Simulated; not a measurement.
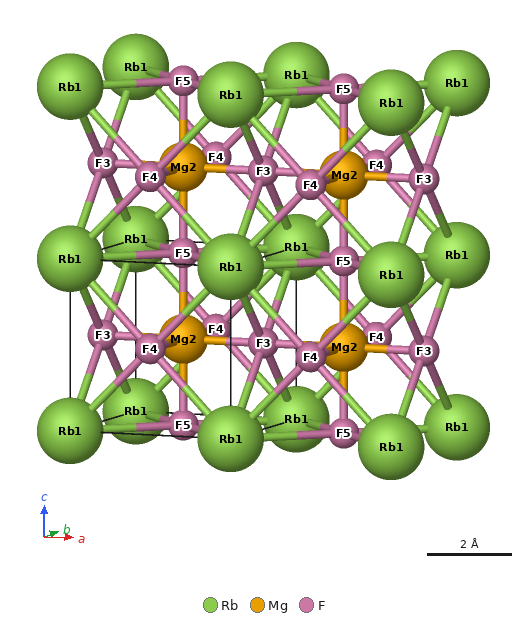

**Figure 1.** The structure (ball-and-stick view of the cell of the calculation, repeated 2 × 1 × 2, seen slightly off an axis; atoms are numbered from 1 in the order of the input). An atom can appear more than once, as a periodic image.

Single-point calculation, with input and output: RbMgF3

System: RbMgF3 (5 atoms in the cell).
Method: DFT, PBE, plane waves, PAW, no spin polarisation.

The structure derives from a Materials Project entry. The geometry comes from this level: PBE. It belongs to a series of runs on one base structure; here: own cell. Figures and captions count atoms from 1; the log counts them from 0 in places.

## Input
```yaml
crystal:
  lattice:
    - [4.1304168804, 0.0, 0.0]
    - [0.0, 4.1304168804, 0.0]
    - [0.0, 0.0, 4.1304168804]
  atoms:
    - { symbol: Rb, position: [0.0, 0.0, 0.0] }
    - { symbol: Mg, position: [0.5, 0.5, 0.5] }
    - { symbol: F, position: [0.0, 0.5, 0.5] }
    - { symbol: F, position: [0.5, 0.0, 0.5] }
    - { symbol: F, position: [0.5, 0.5, 0.0] }
kpoints:
  mp_grid: { grid: [6, 6, 6] }
hamiltonian:
  xc: pbe
scf:
  occupations: { method: fixed }
  n_extra_bands: 5
output:
  forces: true
  stress: true
  eigenvalues: true
```

Run on 2 threads of Arm Neoverse V1, 24 GiB of memory available, shared host.

Launched with:
```bash
dft run input.yaml --threads 2 --pin off --max-ram 3686MiB --backend cpu --events-out ev --progress --plain --runs-dir out
```

## Log
```
scf.n_extra_bands = 5 over 20 filled bands (N_el = 40.0): the run solves 25 bands
Engine: dft, aarch64-unknown-linux-gnu
Pseudopotentials: kind: paw
Pseudopotential: Rb, paw, valence charge 9, recommended cutoff 420 eV (normal), Rb.paw
Pseudopotential: Mg, paw, valence charge 10, recommended cutoff 420 eV (normal), Mg.paw
Pseudopotential: F, paw, valence charge 7, recommended cutoff 420 eV (normal), F.paw
Functional definition: PBE
  parameter kappa = 0.804
  parameter beta = 0.06672455060314922
  exchange = pbe_x(kappa = kappa, mu = beta*pi^2/3)
  correlation = pbe_c(beta = beta)
Crystal: 5 atoms, lattice volume = 70.466 Å³
Basis set: ecut = 420 eV, 1357 PW (Γ), exchange–correlation on 60×60×60 points (8 copies of the dense FFT grid, shifted against one another)
Bands: 25, of which v1, the nominal top of the filled ones, is band 20 counted from 1 (19 counted from 0)
Symmetry: 48 space group operations
Space group: Pm-3m (ITA 221), of the structure as read, at distance tolerance 4.1e-5 Å
k-points: 20 of 216
Non-local potential: Rb, projectors of the file, l = 0: 3, l = 1: 2, l = 2: 2
Non-local potential: Mg, projectors of the file, l = 0: 3, l = 1: 2, l = 2: 1
Non-local potential: F, projectors of the file, l = 0: 2, l = 1: 2, l = 2: 1
PAW form: soft (Blöchl's): semilocal exchange-correlation on the pseudo side does not see the compensation charge
PAW one-centre angular grid: Rb, 110 points (default); XC on 64 Gauss nodes
PAW one-centre angular grid: Mg, 110 points (default); XC on 64 Gauss nodes
PAW one-centre angular grid: F, 110 points (default); XC on 64 Gauss nodes
Initial density: superposition of atomic densities (neutral atoms: chi_scale 0, normalization atom), corrected by the library's trained network
Initial wavefunctions: pseudopotential atomic-orbital guess
Functional: x = pbe(κ = 0.804, μ = 0.2195149727645171), c = pbe(β = 0.06672455060314922)
SCF iter   1: F=—  HF=-7624.098457 eV  |F-HF|=—  |Δ(HF+E_count)|=         —  Δρ=5.32e-4  dr2=5.79e-5  ethr=1.77e-3  ⟨swp⟩=4.9  Hψ=2137  notcnv=0  defer=49
preconditioner: auto → Resta (q_TF=auto, 2.483 Å⁻¹)  ε∞=2.9  [insulator: Δε(μ)=6.928 eV  Ē_g=18.122 eV  n_scr=18 (ndim 8)  ℏωp=25.0 eV  f_vac=0.026  ε∞_Penn≈2.9]
SCF iter   2: F=—  HF=-7624.099004 eV  |F-HF|=—  |Δ(HF+E_count)|=   5.47e-4  Δρ=3.10e-4  dr2=3.34e-5  ethr=1.45e-7  ⟨swp⟩=3.0  Hψ=1424  notcnv=0  defer=54
SCF iter   3: F=—  HF=-7624.099104 eV  |F-HF|=—  |Δ(HF+E_count)|=   1.00e-4  Δρ=1.23e-4  dr2=8.60e-6  ethr=8.35e-8  ⟨swp⟩=2.0  Hψ=880  notcnv=0  defer=54
SCF iter   4: F=—  HF=-7624.099127 eV  |F-HF|=—  |Δ(HF+E_count)|=   2.27e-5  Δρ=5.52e-5  dr2=2.10e-6  ethr=2.15e-8  ⟨swp⟩=2.9  Hψ=856  notcnv=0  defer=59
SCF iter   5: F=—  HF=-7624.099130 eV  |F-HF|=—  |Δ(HF+E_count)|=   2.76e-6  Δρ=2.83e-5  dr2=2.83e-7  ethr=5.26e-9  ⟨swp⟩=2.0  Hψ=839  notcnv=0  defer=60
SCF iter   6: F=-7624.099130 eV  HF=-7624.099130 eV  |F-HF|=1.68e-9  |Δ(HF+E_count)|=   7.68e-8  Δρ=2.96e-6  dr2=2.37e-9  ethr=2.50e-10  ⟨swp⟩=10.8  Hψ=2800  notcnv=0
SCF 1 converged in 6 iterations: F = -7624.099130 eV  dr2 = 2.37e-9
  greatest PAW one-centre occupation: 1.000 electrons in one spin orbital (limit 2), on the Mg atom at site 1 (counted from 0), in its partial waves of l = 0
```

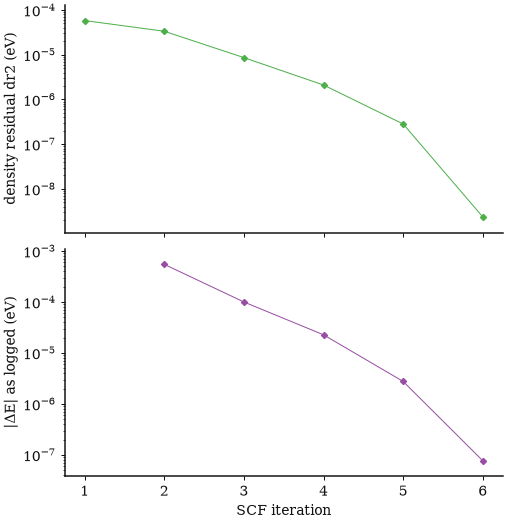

**Figure 2.** Convergence of the self-consistent field: density residual dr2 and size of the energy change against the SCF iteration. The residual falls at every step.

```
SCF converged after 6 iterations
Free energy (F): -7624.099130 eV
Harris-Foulkes:  -7624.099130 eV  (|F-HF|=1.68e-9)
Internal energy: -7624.099130 eV  (E = F + TS)
E sigma→0 (E₀):  -7624.099130 eV
Fermi energy:    2.767113 eV
--- Per-component energies (eV) ---
  E_band       = -479.058872
  E_kinetic    = 893.500049
  E_local      = -3818.009298  (includes V_loc(G=0)·N_el)
  E_nonlocal   = 488.421954
  E_hartree    = 1353.247512
  E_xc         = -402.418062
  E_vxc        = -485.605599  (∫ρ·V_xc dr)
  E_paw        = -3512.435880  (= ΣΔE_a)
  E_vpaw       = -263.865134  (= ΣTr[D̂ρ^β])
  E_aug_tail   = 0.006273  (compensation charges beyond the density's cutoff)
  E_ewald      = -2626.411678
  E_smearing   = -0.000000  (= −TS)
  E_closure    = 0.000000  (closes the sum)
  Σ components = -7624.099130   (vs F -7624.099130, Δ=0.00e0)
--- Forces (eV/Å), atoms counted from 1 ---
  atom   1  Rb    -0.00000000    -0.00000000    -0.00000000
  atom   2  Mg     0.00000000    -0.00000000     0.00000000
  atom   3  F      0.00000000    -0.00000000     0.00000000
  atom   4  F      0.00000000    -0.00000000     0.00000000
  atom   5  F     -0.00000000    -0.00000000    -0.00000000
  max |Σ_I F_I| component: 8.44e-29 eV/Å
--- Stress (GPa, compression-positive) ---
        0.001856       0.000000       0.000000
        0.000000       0.001856       0.000000
        0.000000       0.000000       0.001856
  P = ⅓ Tr σ = 0.0019 GPa (0.019 kbar)
--- Band table (eV; the first three rows and the last of 20) ---
  k-point 0: bands = ["-68.5534", "-35.3115", "-35.3115", "-35.3115", "-19.4324", "-16.9689", "-16.5495", "-16.5495", "-3.5478", "-3.5478", "-3.5478", "0.7428", "0.7428", "0.7428", "2.2280", "2.2280", "2.2280", "2.5775", "2.5775", "2.5775", "9.7015", "12.5173", "12.5173", "15.0669", "15.0669"]
  k-point 1: bands = ["-68.5534", "-35.3124", "-35.3115", "-35.3115", "-19.4125", "-16.9604", "-16.5752", "-16.5480", "-3.5432", "-3.5146", "-3.5146", "0.7322", "0.7416", "0.7416", "2.1717", "2.1844", "2.1844", "2.3338", "2.5216", "2.5216", "10.1859", "12.7658", "12.8701", "15.1744", "15.1744"]
  k-point 2: bands = ["-68.5534", "-35.3144", "-35.3114", "-35.3114", "-19.3715", "-16.9445", "-16.6267", "-16.5449", "-3.5335", "-3.4456", "-3.4456", "0.7274", "0.7274", "0.7525", "1.8471", "2.0630", "2.1320", "2.1320", "2.3872", "2.3872", "11.3491", "13.3028", "13.3519", "15.3774", "15.3774"]
  k-point 19: bands = ["-68.5533", "-35.3151", "-35.3151", "-35.3151", "-19.2805", "-16.6826", "-16.6826", "-16.6826", "-3.8970", "-3.8970", "-3.8970", "-0.7779", "1.7454", "1.7454", "1.7454", "1.7537", "1.7537", "2.7671", "2.7671", "2.7671", "12.7168", "12.7168", "12.7168", "16.4487", "17.1414"]
```

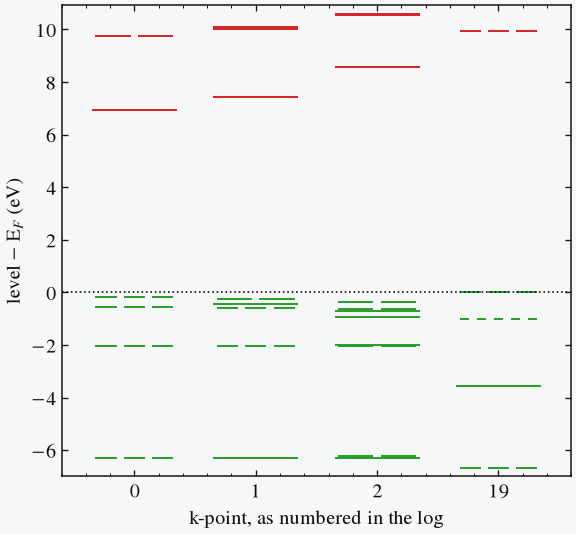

**Figure 3.** Kohn–Sham levels near the Fermi level (dotted) at the few k-points that the log prints; levels within 0.02 eV of each other stand side by side. Among these points the highest filled and lowest empty levels are 6.93 eV apart, which is the gap on the mesh.

## Key numbers

- outcome: converged
- space group (tolerance 0.01 Å): Pm-3m (221)
- electrons treated: 40
- free energy: −7624.0991 eV
- Fermi energy: 2.767 eV
- gap on the k-point mesh: 6.93 eV
- pressure: 0.00 GPa
- largest force (length of the vector): under 0.001 eV/Å
- wall time: 1.2 s (CPU time 2.2 s)
- peak memory: 0.31 GiB
